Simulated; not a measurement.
**CaB₃H₃O₇: field-gradient calculation (part 1 of 4)**

CaB₃H₃O₇ (56 atoms in the cell), computed with DFT, r2SCAN, plane-wave PAW, default files, scalar-relativistic, no spin polarisation.

The structure derives from a Materials Project entry. It belongs to a series of runs on one base structure; here: functional r2SCAN. Figures and captions count atoms from 1; the log counts them from 0 in places.

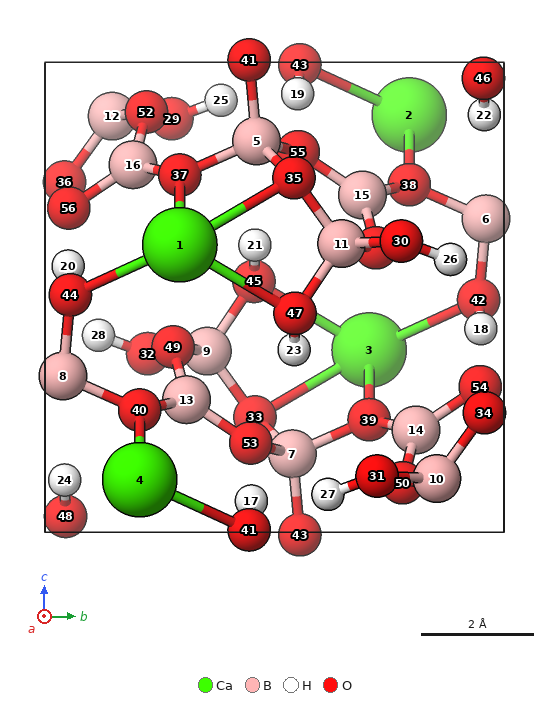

Fig. 1: The structure (ball-and-stick view of the cell of the calculation, along the a axis; atoms are numbered from 1 in the order of the input).

The input
```yaml
crystal:
  lattice:
    - [7.297728, 0.0, 0.0]
    - [0.0, 8.196541, 0.0]
    - [-1.178077, 0.0, 8.393426]
  atoms:
    - { symbol: Ca, position: [0.925943, 0.293707, 0.611989] }
    - { symbol: Ca, position: [0.074057, 0.793707, 0.888011] }
    - { symbol: Ca, position: [0.074057, 0.706293, 0.388011] }
    - { symbol: Ca, position: [0.925943, 0.206293, 0.111989] }
    - { symbol: B, position: [0.688042, 0.460918, 0.832782] }
    - { symbol: B, position: [0.311958, 0.960918, 0.667218] }
    - { symbol: B, position: [0.311958, 0.539082, 0.167218] }
    - { symbol: B, position: [0.688042, 0.039082, 0.332782] }
    - { symbol: B, position: [0.220236, 0.353708, 0.385581] }
    - { symbol: B, position: [0.779764, 0.853708, 0.114419] }
    - { symbol: B, position: [0.779764, 0.646292, 0.614419] }
    - { symbol: B, position: [0.220236, 0.146292, 0.885581] }
    - { symbol: B, position: [0.513467, 0.308331, 0.282175] }
    - { symbol: B, position: [0.486533, 0.808331, 0.217825] }
    - { symbol: B, position: [0.486533, 0.691669, 0.717825] }
    - { symbol: B, position: [0.513467, 0.191669, 0.782175] }
    - { symbol: H, position: [0.647982, 0.44963, 0.06666] }
    - { symbol: H, position: [0.352018, 0.94963, 0.43334] }
    - { symbol: H, position: [0.352018, 0.55037, 0.93334] }
    - { symbol: H, position: [0.647982, 0.05037, 0.56666] }
    - { symbol: H, position: [0.312554, 0.457226, 0.611246] }
    - { symbol: H, position: [0.687446, 0.957226, 0.888754] }
    - { symbol: H, position: [0.687446, 0.542774, 0.388754] }
    - { symbol: H, position: [0.312554, 0.042774, 0.111246] }
    - { symbol: H, position: [0.133654, 0.383513, 0.919309] }
    - { symbol: H, position: [0.866346, 0.883513, 0.580691] }
    - { symbol: H, position: [0.866346, 0.616487, 0.080691] }
    - { symbol: H, position: [0.133654, 0.116487, 0.419309] }
    - { symbol: O, position: [0.076289, 0.276448, 0.880254] }
    - { symbol: O, position: [0.923711, 0.776448, 0.619746] }
    - { symbol: O, position: [0.923711, 0.723552, 0.119746] }
    - { symbol: O, position: [0.076289, 0.223552, 0.380254] }
    - { symbol: O, position: [0.168935, 0.457487, 0.24542] }
    - { symbol: O, position: [0.831065, 0.957487, 0.25458] }
    - { symbol: O, position: [0.831065, 0.542513, 0.75458] }
    - { symbol: O, position: [0.168935, 0.042513, 0.74542] }
    - { symbol: O, position: [0.65798, 0.293759, 0.760235] }
    - { symbol: O, position: [0.34202, 0.793759, 0.739765] }
    - { symbol: O, position: [0.34202, 0.706241, 0.239765] }
    - { symbol: O, position: [0.65798, 0.206241, 0.260235] }
    - { symbol: O, position: [0.755815, 0.444744, 0.005247] }
    - { symbol: O, position: [0.244185, 0.944744, 0.494753] }
    - { symbol: O, position: [0.244185, 0.555256, 0.994753] }
    - { symbol: O, position: [0.755815, 0.055256, 0.505247] }
    - { symbol: O, position: [0.200568, 0.455297, 0.533908] }
    - { symbol: O, position: [0.799432, 0.955297, 0.966092] }
    - { symbol: O, position: [0.799432, 0.544703, 0.466092] }
    - { symbol: O, position: [0.200568, 0.044703, 0.033908] }
    - { symbol: O, position: [0.400925, 0.279022, 0.394528] }
    - { symbol: O, position: [0.599075, 0.779022, 0.105472] }
    - { symbol: O, position: [0.599075, 0.720978, 0.605472] }
    - { symbol: O, position: [0.400925, 0.220978, 0.894528] }
    - { symbol: O, position: [0.490656, 0.448273, 0.190133] }
    - { symbol: O, position: [0.509344, 0.948273, 0.309867] }
    - { symbol: O, position: [0.509344, 0.551727, 0.809867] }
    - { symbol: O, position: [0.490656, 0.051727, 0.690133] }
kpoints:
  mp_grid: { grid: [4, 3, 3] }
scf:
  occupations: { method: fermi_dirac, width: 0.02 }
hamiltonian:
  xc: r2scan
  pseudopotentials: { kind: paw }
output:
  forces: true
  stress: true
  populations: true
  efg:
    quadrupole_moments_barn: { Ca: -0.0408, B: 0.04059, H: 0.00285783, O: -0.02558 }
    contact_densities: true
  write_density: true
  write_potential: true
  elf: true
  volumetric_format: npy
```

Launch command:
```bash
dft run input.yaml --threads 1 --pin off --max-ram 3072MiB --backend cpu --events-out ev --progress --plain --runs-dir out
```

The program's output
```
Engine: dft, x86_64-unknown-linux-gnu
Pseudopotentials: kind: paw
Pseudopotential: Ca, paw, valence charge 10, recommended cutoff 500 eV (meta_gga), Ca.paw
Pseudopotential: B, paw, valence charge 3, recommended cutoff 500 eV (meta_gga), B.paw
Pseudopotential: H, paw, valence charge 1, recommended cutoff 500 eV (meta_gga), H.paw
Pseudopotential: O, paw, valence charge 6, recommended cutoff 500 eV (meta_gga), O.paw
Functional definition: r2SCAN
  parameter k0 = 0.174
  parameter k1 = 0.065
  parameter a1 = 4.9479
  exchange = r2scan_x(k0 = k0, k1 = k1, a1 = a1)
  correlation = r2scan_c
Crystal: 56 atoms, lattice volume = 502.062 Å³
Basis set: ecut = 500 eV, 12751 PW (Γ), exchange–correlation on 216×240×256 points (64 copies of the dense FFT grid, shifted against one another)
Bands: 184, of which v1, the nominal top of the filled ones, is band 128 counted from 1 (127 counted from 0)
Symmetry: 4 space group operations
Space group: P21/c (ITA 14), of the structure as read, at distance tolerance 7.9e-5 Å
k-points: 14 of 36
Non-local potential: Ca, projectors of the file, l = 0: 3, l = 1: 2, l = 2: 2
Non-local potential: B, projectors of the file, l = 0: 2, l = 1: 2, l = 2: 1
Non-local potential: H, projectors of the file, l = 0: 2, l = 1: 1
Non-local potential: O, projectors of the file, l = 0: 2, l = 1: 2, l = 2: 1
PAW form: soft (Blöchl's): semilocal exchange-correlation on the pseudo side does not see the compensation charge
PAW frozen core: Ca, regenerated for the run's functional (the file was generated under x = pbe(κ = 0.804, μ = 0.2195149727645171), c = pbe(β = 0.06672455060314922))
PAW frozen core: B, regenerated for the run's functional (the file was generated under x = pbe(κ = 0.804, μ = 0.2195149727645171), c = pbe(β = 0.06672455060314922))
PAW frozen core: O, regenerated for the run's functional (the file was generated under x = pbe(κ = 0.804, μ = 0.2195149727645171), c = pbe(β = 0.06672455060314922))
PAW one-centre angular grid: Ca, 302 points (default); XC on 160 Gauss nodes
PAW one-centre angular grid: B, 302 points (default); XC on 160 Gauss nodes
PAW one-centre angular grid: H, 302 points (default); XC on 160 Gauss nodes
PAW one-centre angular grid: O, 302 points (default); XC on 160 Gauss nodes
Initial density: superposition of atomic densities (neutral atoms: chi_scale 0, normalization atom), corrected by the library's trained network
Initial wavefunctions: pseudopotential atomic-orbital guess
Functional: x = r2scan, c = r2scan; τ floored in thin density (d = 2e-4 eV/Å³)
SCF iter   1: F=—  HF=-25330.976775 eV  |F-HF|=—  |Δ(HF+E_count)|=         —  Δρ=9.64e-3  dr2=4.63e-1  dr2_τ=4.67e0  ethr=1.77e-3  ⟨swp⟩=7.9  Hψ=13168  notcnv=0  defer=413
preconditioner: auto → Resta (q_TF=auto, 2.439 Å⁻¹)  ε∞=2.9  [insulator: Δε(μ)=6.366 eV  Ē_g=18.848 eV  σ=0.020 eV  W_gap=1.00  n_scr=124 (ndim 8)  ℏωp=26.1 eV  f_vac=0.080  D(μ)=0.00/eV (n_scr^D=0)  ε∞_Penn≈2.9]
SCF iter   2: F=—  HF=-25332.207144 eV  |F-HF|=—  |Δ(HF+E_count)|=    1.23e0  Δρ=5.39e-3  dr2=9.40e-2  dr2_τ=9.39e-3  ethr=1.81e-4  ⟨swp⟩=3.0  Hψ=4884  notcnv=0  defer=693
SCF iter   3: F=—  HF=-25332.199602 eV  |F-HF|=—  |Δ(HF+E_count)|=   7.54e-3  Δρ=1.26e-3  dr2=5.19e-3  dr2_τ=1.24e-3  ethr=3.67e-5  ⟨swp⟩=2.7  Hψ=3166  notcnv=0  defer=693
SCF iter   4: F=—  HF=-25332.200509 eV  |F-HF|=—  |Δ(HF+E_count)|=   9.07e-4  Δρ=4.06e-4  dr2=4.91e-4  dr2_τ=1.04e-4  ethr=2.03e-6  ⟨swp⟩=2.0  Hψ=3766  notcnv=0  defer=693
SCF iter   5: F=—  HF=-25332.200571 eV  |F-HF|=—  |Δ(HF+E_count)|=   6.22e-5  Δρ=1.44e-4  dr2=6.49e-5  dr2_τ=1.14e-5  ethr=1.92e-7  ⟨swp⟩=2.0  Hψ=3380  notcnv=0  defer=693
SCF iter   6: F=—  HF=-25332.201086 eV  |F-HF|=—  |Δ(HF+E_count)|=   5.15e-4  Δρ=3.03e-5  dr2=4.17e-6  dr2_τ=7.22e-7  ethr=2.53e-8  ⟨swp⟩=2.3  Hψ=4291  notcnv=0  defer=693
SCF iter   7: F=—  HF=-25332.201087 eV  |F-HF|=—  |Δ(HF+E_count)|=   1.16e-6  Δρ=1.47e-5  dr2=8.83e-7  dr2_τ=1.19e-7  ethr=1.63e-9  ⟨swp⟩=2.4  Hψ=3655  notcnv=0  defer=693
SCF iter   8: F=—  HF=-25332.201088 eV  |F-HF|=—  |Δ(HF+E_count)|=   1.13e-7  Δρ=5.38e-6  dr2=1.13e-7  dr2_τ=2.40e-8  ethr=3.45e-10  ⟨swp⟩=2.0  Hψ=3607  notcnv=0  defer=693
SCF iter   9: F=-25332.201088 eV  HF=-25332.201088 eV  |F-HF|=3.57e-9  |Δ(HF+E_count)|=   4.27e-9  Δρ=1.13e-6  dr2=5.76e-9  dr2_τ=5.15e-10  ethr=3.91e-11  ⟨swp⟩=21.6  Hψ=24190  notcnv=0
SCF 1 converged in 9 iterations: F = -25332.201088 eV  dr2 = 5.76e-9
  greatest PAW one-centre occupation: 0.995 electrons in one spin orbital (limit 2), on the Ca atom at site 3 (counted from 0), in its partial waves of l = 0
```

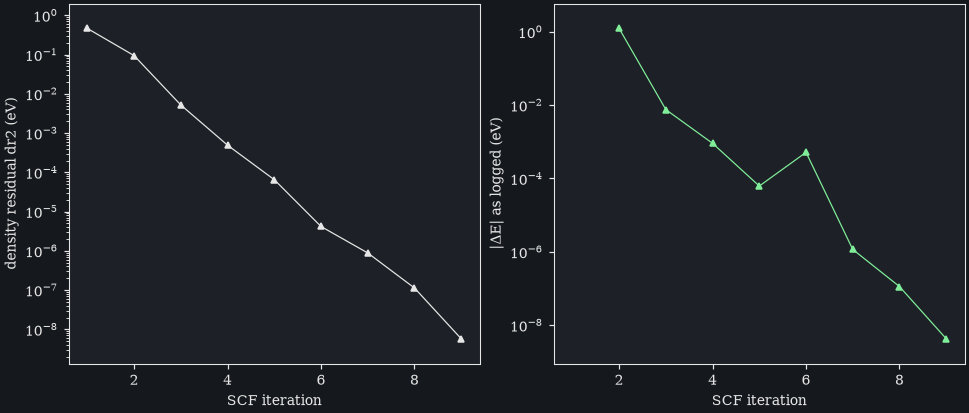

Fig. 2: Convergence of the self-consistent field: density residual dr2 and size of the energy change against the SCF iteration. The residual falls at every step.

```
SCF converged after 9 iterations
Free energy (F): -25332.201088 eV
Harris-Foulkes:  -25332.201088 eV  (|F-HF|=3.57e-9)
Internal energy: -25332.201088 eV  (E = F + TS)
E sigma→0 (E₀):  -25332.201088 eV
Fermi energy:    6.206174 eV
--- Per-component energies (eV) ---
  E_band       = -1629.770140
  E_kinetic    = 6843.127570
  E_local      = -15696.384110  (includes V_loc(G=0)·N_el)
  E_nonlocal   = 1734.142358
  E_hartree    = 5475.476579
  E_xc         = -3084.588286
  E_vxc        = -4392.748266  (∫ρ·V_xc dr)
  E_paw        = -8921.765165  (= ΣΔE_a)
  E_vpaw       = -1347.847174  (= ΣTr[D̂ρ^β])
  E_aug_tail   = 0.024611  (compensation charges beyond the density's cutoff)
  E_vtau       = 278.961309  (kinetic-family band-sum trace: ∫τ·v_τ [+ j·A + Jᵃ·Aᵃ] dr)
  E_ewald      = -11680.236333
  E_core_change = -1.998311  (= ΣΔE_core)
  E_smearing   = -0.000000  (= −TS)
  E_closure    = -0.000000  (closes the sum)
  Σ components = -25332.201088   (vs F -25332.201088, Δ=0.00e0)
--- Forces (eV/Å), atoms counted from 1 ---
  atom   1  Ca    -0.06819414    -0.05064727     0.03867806
  atom   2  Ca     0.06819414    -0.05064727    -0.03867806
  atom   3  Ca     0.06819414     0.05064727    -0.03867806
  atom   4  Ca    -0.06819414     0.05064727     0.03867806
  atom   5  B      0.00767701     0.03209262     0.02435800
  atom   6  B     -0.00767701     0.03209262    -0.02435800
  atom   7  B     -0.00767701    -0.03209262    -0.02435800
  atom   8  B      0.00767701    -0.03209262     0.02435800
  atom   9  B      0.00357403    -0.03204424    -0.05975230
  atom  10  B     -0.00357403    -0.03204424     0.05975230
  atom  11  B     -0.00357403     0.03204424     0.05975230
  atom  12  B      0.00357403     0.03204424    -0.05975230
  atom  13  B      0.02908408     0.08031143    -0.08370757
  atom  14  B     -0.02908408     0.08031143     0.08370757
  atom  15  B     -0.02908408    -0.08031143     0.08370757
  atom  16  B      0.02908408    -0.08031143    -0.08370757
  atom  17  H      0.35321564     0.03650453    -0.26545778
  atom  18  H     -0.35321564     0.03650453     0.26545778
  atom  19  H     -0.35321564    -0.03650453     0.26545778
  atom  20  H      0.35321564    -0.03650453    -0.26545778
  atom  21  H     -0.24959054    -0.09446392    -0.25876722
  atom  22  H      0.24959054    -0.09446392     0.25876722
  atom  23  H      0.24959054     0.09446392     0.25876722
  atom  24  H     -0.24959054     0.09446392    -0.25876722
  atom  25  H     -0.13535033    -0.49797920    -0.15053073
  atom  26  H      0.13535033    -0.49797920     0.15053073
  atom  27  H      0.13535033     0.49797920     0.15053073
  atom  28  H     -0.13535033     0.49797920    -0.15053073
  atom  29  O      0.30066793     0.24940475     0.21202660
  atom  30  O     -0.30066793     0.24940475    -0.21202660
  atom  31  O     -0.30066793    -0.24940475    -0.21202660
  atom  32  O      0.30066793    -0.24940475     0.21202660
  atom  33  O      0.26886448    -0.08617764     0.09709485
  atom  34  O     -0.26886448    -0.08617764    -0.09709485
  atom  35  O     -0.26886448     0.08617764    -0.09709485
  atom  36  O      0.26886448     0.08617764     0.09709485
  atom  37  O     -0.10187447    -0.00821134     0.05443443
  atom  38  O      0.10187447    -0.00821134    -0.05443443
  atom  39  O      0.10187447     0.00821134    -0.05443443
  atom  40  O     -0.10187447     0.00821134     0.05443443
  atom  41  O     -0.39757766    -0.01499882     0.01121724
  atom  42  O      0.39757766    -0.01499882    -0.01121724
  atom  43  O      0.39757766     0.01499882    -0.01121724
  atom  44  O     -0.39757766     0.01499882     0.01121724
  atom  45  O      0.22300119    -0.08253084     0.07445719
  atom  46  O     -0.22300119    -0.08253084    -0.07445719
  atom  47  O     -0.22300119     0.08253084    -0.07445719
  atom  48  O      0.22300119     0.08253084     0.07445719
  atom  49  O      0.00691391     0.11181866    -0.17220565
  atom  50  O     -0.00691391     0.11181866     0.17220565
  atom  51  O     -0.00691391    -0.11181866     0.17220565
  atom  52  O      0.00691391    -0.11181866    -0.17220565
  atom  53  O     -0.28865283    -0.17582045     0.20526600
  atom  54  O      0.28865283    -0.17582045    -0.20526600
  atom  55  O      0.28865283     0.17582045    -0.20526600
  atom  56  O     -0.28865283     0.17582045     0.20526600
  max |Σ_I F_I| component: 1.39e-16 eV/Å
--- Stress (GPa, compression-positive) ---
       -4.388450       0.000000       0.431316
        0.000000      -4.414543      -0.000000
        0.431326      -0.000000      -4.019977
  P = ⅓ Tr σ = -4.2743 GPa (-42.743 kbar)
```

The run behind this (56 atoms in its input) needed 4.5 min of wall time on one thread (processor not recorded). The program was a development build.
